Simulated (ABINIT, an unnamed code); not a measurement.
# Converging GW for Sr3AsN (Pm-3m) in ABINIT

What does each rung of G0W0 on Sr3AsN (Pm-3m) cost, and what does it buy?

Calculated with ABINIT 10.8.3; PBEsol and many-body steps on it, plane waves.

### 1. Starting point

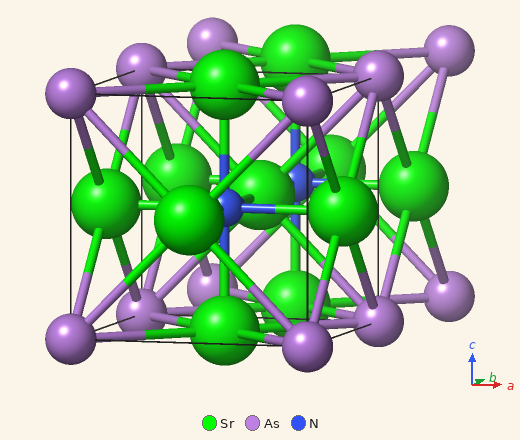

The starting structure, seen slightly off an axis (strontium green, arsenic purple, nitrogen blue). 1×2×1 cells are drawn. Some periodic images of atoms are drawn too.

The cell and positions are those that the Materials Project relaxed with its own functionals (PBE, PBE+U or r2SCAN), kept fixed.

### 2. Empty states on the mesh, 2×2×2 mesh, 267 bands

This step: ABINIT 10.8.3; DFT, PBEsol, plane waves, norm-conserving pseudopotentials.

The sums over transitions need many empty states on a uniform mesh; this step solves for them.

run.abi reads:

```
acell 3*1.0 Angstrom
rprim 
  5.095669390000 0.000000000000 0.000000000000
  0.000000000000 5.095669390000 0.000000000000
  0.000000000000 0.000000000000 5.095669390000
ntypat 3
znucl 38 33 7
natom 5
typat 1 1 1 2 3
xred 
  0.000000000000 0.500000000000 0.500000000000
  0.500000000000 0.000000000000 0.500000000000
  0.500000000000 0.500000000000 0.000000000000
  0.000000000000 0.000000000000 0.000000000000
  0.500000000000 0.500000000000 0.500000000000
pp_dirpath "pseudos"
pseudos "Sr.upf, As.upf, N.upf"
ecut 44
ngkpt 2 2 2
nshiftk 1
shiftk 0 0 0
kptopt 1
chksymbreak 0
iscf -2
irdden 1
istwfk *1
nband 267
nbdbuf 24
tolwfr 1e-09
nstep 60
prtvol 0
indata_prefix "in"
outdata_prefix "out"
tmpdata_prefix "tmp"
```

Launch:

```sh
$ OMP_NUM_THREADS=1 mpirun -n 4 abinit run.abi > log
```

Numbers of over 12 decimals in the logs are rounded to 6 here.

The program printed:

```text
.Version 10.8.3 of ABINIT. v10.8.2 released Aug 2026.

 Symmetries : space group Pm -3 m (#221); Bravais cP (primitive cubic)
[... echo of the input left out ...]
== DATASET  1 ==================================================================
-   mpi_nproc: 4, omp_nthreads: 1 (-1 if OMP is not activated)

--- !DatasetInfo
iteration_state: {dtset: 1, }
dimensions: {natom: 5, nkpt: 4, mband: 267, nsppol: 1, nspinor: 1, nspden: 1, mpw: 12533, }
cutoff_energies: {ecut:  44.0, pawecutdg:  -1.0, }
[...]
2.82459    2.82459    2.83108    2.83108    2.83108    2.86775    2.86775    2.86775
   2.87459    2.88066    2.88066    2.88066    2.89557    2.89557    2.91915    2.91915
   2.97184    3.03850    3.09040
 prteigrs : prtvol=0 or 1, do not print more k-points.

== END DATASET(S) ==============================================================
================================================================================

 -outvars: echo values of variables after computation  --------
            nband         267
             nkpt           4
          spgroup         221
 [... the other variables as echoed above ...]

 Calculation completed.
```

Run time: 3.5 min. Hardware: 4 MPI ranks of AMD EPYC 7R32 (Zen 2), shared host; peak memory 0.63 GiB; 14 min of CPU time.

This step gave:

```yaml
gap: 0.4030 eV
k_of_the_valence_top: 0, 0, 0
k_of_the_conduction_bottom: 0, 0, 0
least_direct_gap: 0.4030 eV
k_points_computed: 4
lowest_point_of_the_top_converged_band_above_the_valence_top: 69.5428 eV
```

On this mesh the gap is 0.403 eV.

The density comes from a self-consistent run that is not shown.

### 3. Screening, 2×2×2 mesh, 55 bands, screening to 62.6 eV

The RPA dielectric matrix is built and inverted for each q.

This step: RPA screening on PBEsol, plane waves, norm-conserving pseudopotentials.

run.abi, as its differences from that of step 2:

```diff
@@ -23,10 +23,11 @@
 chksymbreak 0
-iscf -2
-irdden 1
 istwfk *1
-nband 267
-nbdbuf 24
-tolwfr 1e-09
-nstep 60
-prtvol 0
+occopt 1
+irdwfk 1
+optdriver 3
+nband 55
+ecuteps 2.3
+inclvkb 2
+awtr 1
+symchi 1
 indata_prefix "in"
```

The program printed:

```text
.Version 10.8.3 of ABINIT. v10.8.2 released Aug 2026.

 Symmetries : space group Pm -3 m (#221); Bravais cP (primitive cubic)
[... echo of the input left out ...]
== DATASET  1 ==================================================================
-   mpi_nproc: 4, omp_nthreads: 1 (-1 if OMP is not activated)

--- !DatasetInfo
iteration_state: {dtset: 1, }
dimensions: {natom: 5, nkpt: 4, mband: 55, nsppol: 1, nspinor: 1, nspden: 1, mpw: 12533, }
cutoff_energies: {ecut:  44.0, pawecutdg:  -1.0, }
electrons: {nelect:   5.80000000E+01, charge:   0.00000000E+00, occopt:   1.00000000E+00, tsmear:   1.00000000E-02, }

 SCREENING: Calculation of the susceptibility and dielectric matrices

 Based on a program developped by R.W. Godby, V. Olevano, G. Onida, and L. Reining.
 Incorporated in ABINIT by V. Olevano, G.-M. Rignanese, and M. Torrent.
.Using double precision arithmetic ; gwpc =  8

[... cell and pseudopotentials left out ...]
--------------------------------------------------------------------------------

 ==== K-mesh for the wavefunctions ====
 Number of points in the irreducible wedge :     4
[... list of points left out ...]
 Together with 48 symmetry operations and time-reversal symmetry
 yields     8 points in the full Brillouin Zone.

 ==== Q-mesh for the screening function ====
 Number of points in the irreducible wedge :     4
[... list of points left out ...]
 Together with 48 symmetry operations and time-reversal symmetry
 yields     8 points in the full Brillouin Zone.

 setmesh: FFT mesh size selected  =    36x   36x   36
          total number of points  =        46656

 vcoul_init : cutoff-mode = AUXILIARY_FUNCTION
 q-points for optical limit:   1
     1)      0.000010    0.000020    0.000030

- screening: taking advantage of time-reversal symmetry
- Maximum band index for partially occupied states nbvw = 29
- Remaining bands to be divided among processors   nbcw = 26
- Number of bands treated by each node ~6

 Number of electrons calculated from density =   58.0000; Expected =   58.0000
 average of density, n =  0.064957
 r_s =    1.5432
 omega_plasma =   24.5850 [eV]

 calculating chi0 at frequencies [eV] :
  1    0.000000E+00    0.000000E+00
  2    0.000000E+00    2.458496E+01

--------------------------------------------------------------------------------
  q-point number  1        q = ( 0.000000, 0.000000, 0.000000) [r.l.u.]
--------------------------------------------------------------------------------
[... chi0 elements left out ...]
 For q-point:  0.000010 0.000020 0.000030
  dielectric constant = 173.3794
  dielectric constant without local fields = 191.4633

  Average fulfillment of the sum rule on Im[epsilon] for q-point    1 :     25.30  [%]
[... wings left out ...]
  q-point number  2        q = ( 0.500000, 0.000000, 0.000000) [r.l.u.]
--------------------------------------------------------------------------------
[... chi0 elements left out ...]
  Average fulfillment of the sum rule on Im[epsilon] for q-point    2 :     35.98  [%]

 [... 2 further q-points ...]
```

Run time: 14 s. Hardware: 4 MPI ranks; peak memory 1.2 GiB.

Numbers from this step:

- ε∞ with local fields, on this mesh, along the program's q direction: 173.4
- the same without local fields: 191.5
- plasma frequency: 24.59 eV
- plane waves in the screening matrix: 147

Local fields lower ε∞ by 9 %. The value itself is an artefact of the mesh, where one narrow direct gap carries too much weight.

### 4. 55 bands, 62.6 eV

The self-energy is evaluated for the states that the input lists, and the levels follow from it, in one-shot runs by the linearised quasiparticle equation.

This step: G0W0 on PBEsol, plane waves, norm-conserving pseudopotentials.

run.abi, as its differences from that of step 3:

```diff
@@ -26,8 +26,15 @@
 irdwfk 1
-optdriver 3
+optdriver 4
 nband 55
+gwcalctyp 0
+ecutsigx 44
+symsigma 1
+nkptgw 1
+kptgw 
+  0.0000000000 0.0000000000 0.0000000000
+bdgw 
+  27 32
 ecuteps 2.3
-inclvkb 2
-awtr 1
-symchi 1
+irdscr 1
+ppmodel 1
 indata_prefix "in"
```

The program printed:

```text
.Version 10.8.3 of ABINIT. v10.8.2 released Aug 2026.

 Symmetries : space group Pm -3 m (#221); Bravais cP (primitive cubic)
[... echo of the input left out ...]
== DATASET  1 ==================================================================
-   mpi_nproc: 4, omp_nthreads: 1 (-1 if OMP is not activated)

--- !DatasetInfo
iteration_state: {dtset: 1, }
dimensions: {natom: 5, nkpt: 4, mband: 55, nsppol: 1, nspinor: 1, nspden: 1, mpw: 12533, }
cutoff_energies: {ecut:  44.0, pawecutdg:  -1.0, }
electrons: {nelect:   5.80000000E+01, charge:   0.00000000E+00, occopt:   1.00000000E+00, tsmear:   1.00000000E-02, }

 SIGMA: Calculation of the GW corrections

 Based on a program developped by R.W. Godby, V. Olevano, G. Onida, and L. Reining.
 Incorporated in ABINIT by V. Olevano, G.-M. Rignanese, and M. Torrent.
.Using double precision arithmetic ; gwpc =  8

[... cell and pseudopotentials left out ...]
--------------------------------------------------------------------------------

 ==== K-mesh for the wavefunctions ====
 Number of points in the irreducible wedge :     4
[... list of points left out ...]
 Together with 48 symmetry operations and time-reversal symmetry
 yields     8 points in the full Brillouin Zone.

 ==== Q-mesh for screening function ====
 Number of points in the irreducible wedge :     4
[... list of points left out ...]
 Together with 48 symmetry operations and time-reversal symmetry
 yields     8 points in the full Brillouin Zone.

 vcoul_init : cutoff-mode = AUXILIARY_FUNCTION
 q-points for optical limit:   1
     1)      0.000010    0.000020    0.000030
 setmesh: FFT mesh size selected  =    60x   60x   60
          total number of points  =       216000

 Number of electrons calculated from density =   58.0000; Expected =   58.0000
 average of density, n =  0.064957
 r_s =    1.5432
 omega_plasma =   24.5850 [eV]

 === KS Band Gaps ===
  >>>> For spin  1
   Minimum direct gap =   0.4031 [eV], located at k-point      :   0.0000  0.0000  0.0000
   Fundamental gap    =   0.4031 [eV], Top of valence bands at :   0.0000  0.0000  0.0000
                                       Bottom of conduction at :   0.0000  0.0000  0.0000
 SIGMA fundamental parameters:
 PLASMON POLE MODEL  1
 number of plane-waves for SigmaX                12533
 number of plane-waves for SigmaC and W            147
 number of plane-waves for wavefunctions         12533
 number of bands                                    55
 number of independent spin polarizations            1
 number of spinorial components                      1
 number of k-points in IBZ                           4
 number of q-points in IBZ                           4
 number of symmetry operations                      48
 number of k-points in BZ                            8
 number of q-points in BZ                            8
 number of frequencies for dSigma/dE                 9
 frequency step for dSigma/dE [eV]                0.25
 number of omega for Sigma on real axis              0
 max omega for Sigma on real axis  [eV]           0.00
 zcut for avoiding poles [eV]                     0.10

 EPSILON^-1 parameters (SCR file):
 dimension of the eps^-1 matrix on file            147
 dimension of the eps^-1 matrix used               147
 number of plane-waves for wavefunctions         12533
 number of bands                                    55
 number of q-points in IBZ                           4
 number of frequencies                               2
 number of real frequencies                          1
 number of imag frequencies                          1

 matrix elements of self-energy operator (all in [eV])

 Perturbative Calculation

--- !SelfEnergy_ee
iteration_state: {dtset: 1, }
kpoint     : [   0.000,    0.000,    0.000, ]
spin       : 1
KS_gap     :    0.403
QP_gap     :    0.703
Delta_QP_KS:    0.299
data: !SigmaeeData |
     Band     E0 <VxcDFT>   SigX SigC(E0)      Z dSigC/dE  Sig(E)    E-E0       E
       27   6.452 -15.300 -18.259   4.025   0.753  -0.329 -14.498   0.802   7.254
       28   6.452 -15.300 -18.259   4.025   0.753  -0.329 -14.498   0.802   7.254
       29   6.452 -15.300 -18.259   4.025   0.753  -0.329 -14.498   0.802   7.254
       30   6.855  -9.771  -5.438  -2.974   0.810  -0.234  -8.669   1.102   7.957
       31   6.898  -8.375  -3.998  -3.109   0.814  -0.229  -7.343   1.032   7.930
       32   6.898  -8.375  -3.998  -3.109   0.814  -0.229  -7.343   1.032   7.930

== END DATASET(S) ==============================================================
================================================================================

 -outvars: echo values of variables after computation  --------
           etotal      0.0000000000E+00
            nband          55
             nkpt           4
          spgroup         221
 [... the other variables as echoed above ...]

 Calculation completed.
```

Run time: 8.8 s. Hardware: 4 MPI ranks; peak memory 1.1 GiB.

Numbers from this step:

```
G0W0 gap on the points computed              : 0.6760 eV
starting gap on the mesh                     : 0.4030 eV
k of the valence top                         : 0, 0, 0
k of the conduction bottom                   : 0, 0, 0
Z at the valence top                         : 0.753
Z at the conduction bottom                   : 0.814
least direct G0W0 gap on the computed points : 0.6760 eV
```

The gap on the mesh goes from 0.40 eV to 0.68 eV, a correction of +0.27 eV.

### 5. Screening, 2×2×2 mesh, 116 bands, screening to 114.3 eV

This step: RPA screening on PBEsol, plane waves, norm-conserving pseudopotentials.

run.abi, as its differences from that of step 4:

```diff
@@ -26,15 +26,8 @@
 irdwfk 1
-optdriver 4
-nband 55
-gwcalctyp 0
-ecutsigx 44
-symsigma 1
-nkptgw 1
-kptgw 
-  0.0000000000 0.0000000000 0.0000000000
-bdgw 
-  27 32
-ecuteps 2.3
-irdscr 1
-ppmodel 1
+optdriver 3
+nband 116
+ecuteps 4.2
+inclvkb 2
+awtr 1
+symchi 1
 indata_prefix "in"
```

The program printed:

```text
.Version 10.8.3 of ABINIT. v10.8.2 released Aug 2026.

 Symmetries : space group Pm -3 m (#221); Bravais cP (primitive cubic)
[... echo of the input left out ...]
== DATASET  1 ==================================================================
-   mpi_nproc: 4, omp_nthreads: 1 (-1 if OMP is not activated)

--- !DatasetInfo
iteration_state: {dtset: 1, }
dimensions: {natom: 5, nkpt: 4, mband: 116, nsppol: 1, nspinor: 1, nspden: 1, mpw: 12533, }
cutoff_energies: {ecut:  44.0, pawecutdg:  -1.0, }
electrons: {nelect:   5.80000000E+01, charge:   0.00000000E+00, occopt:   1.00000000E+00, tsmear:   1.00000000E-02, }

 SCREENING: Calculation of the susceptibility and dielectric matrices

 Based on a program developped by R.W. Godby, V. Olevano, G. Onida, and L. Reining.
 Incorporated in ABINIT by V. Olevano, G.-M. Rignanese, and M. Torrent.
.Using double precision arithmetic ; gwpc =  8

[... cell and pseudopotentials left out ...]
--------------------------------------------------------------------------------

 ==== K-mesh for the wavefunctions ====
 Number of points in the irreducible wedge :     4
[... list of points left out ...]
 Together with 48 symmetry operations and time-reversal symmetry
 yields     8 points in the full Brillouin Zone.

 ==== Q-mesh for the screening function ====
 Number of points in the irreducible wedge :     4
[... list of points left out ...]
 Together with 48 symmetry operations and time-reversal symmetry
 yields     8 points in the full Brillouin Zone.

 setmesh: FFT mesh size selected  =    40x   40x   40
          total number of points  =        64000

 vcoul_init : cutoff-mode = AUXILIARY_FUNCTION
 q-points for optical limit:   1
     1)      0.000010    0.000020    0.000030

- screening: taking advantage of time-reversal symmetry
- Maximum band index for partially occupied states nbvw = 29
- Remaining bands to be divided among processors   nbcw = 87
- Number of bands treated by each node ~21

 Number of electrons calculated from density =   58.0000; Expected =   58.0000
 average of density, n =  0.064957
 r_s =    1.5432
 omega_plasma =   24.5850 [eV]

 calculating chi0 at frequencies [eV] :
  1    0.000000E+00    0.000000E+00
  2    0.000000E+00    2.458496E+01

--------------------------------------------------------------------------------
  q-point number  1        q = ( 0.000000, 0.000000, 0.000000) [r.l.u.]
--------------------------------------------------------------------------------
[... chi0 elements left out ...]
 For q-point:  0.000010 0.000020 0.000030
  dielectric constant = 173.3966
  dielectric constant without local fields = 191.5514

  Average fulfillment of the sum rule on Im[epsilon] for q-point    1 :     48.11  [%]
[... wings left out ...]
  q-point number  2        q = ( 0.500000, 0.000000, 0.000000) [r.l.u.]
--------------------------------------------------------------------------------
[... chi0 elements left out ...]
  Average fulfillment of the sum rule on Im[epsilon] for q-point    2 :     54.01  [%]

 [... 2 further q-points ...]
```

The job ended after 36 s (4 MPI ranks; peak memory 1.7 GiB; 2.4 min of CPU time).

This step gave:

| Property | Result |
| --- | --- |
| ε∞ with local fields, on this mesh, along the program's q direction | 173.4 |
| the same without local fields | 191.6 |
| plasma frequency | 24.59 eV |
| plane waves in the screening matrix | 365 |

(Continued in part 2 of 2.)

[Paths, hosts, dates, memory and timing lines, banners, echoed tables and standing remarks are left out of the program output.]

[Logs are printed without paths, hosts, clocks, repeated set-up lines and the standing remarks that a program may print on its own settings, such as how far it seeks lower states.]

[Runs of the session that timed out or met a known fault of the program may be left out.]

[Hosts, paths, dates, database ids (printed as entryN), source tags and the programs' standing remarks are cut or masked in the printed files.]

[G0W0 gaps are taken among the corrected bands and points alone; a level outside them can change the order at an edge.]

[Where the unnamed code stands beside ABINIT at settings called matched, ABINIT's density can come from a denser mesh and the files from another edition; pairs whose starting gaps differed by over 0.03 eV were left out, so agreement reads better than it is.]
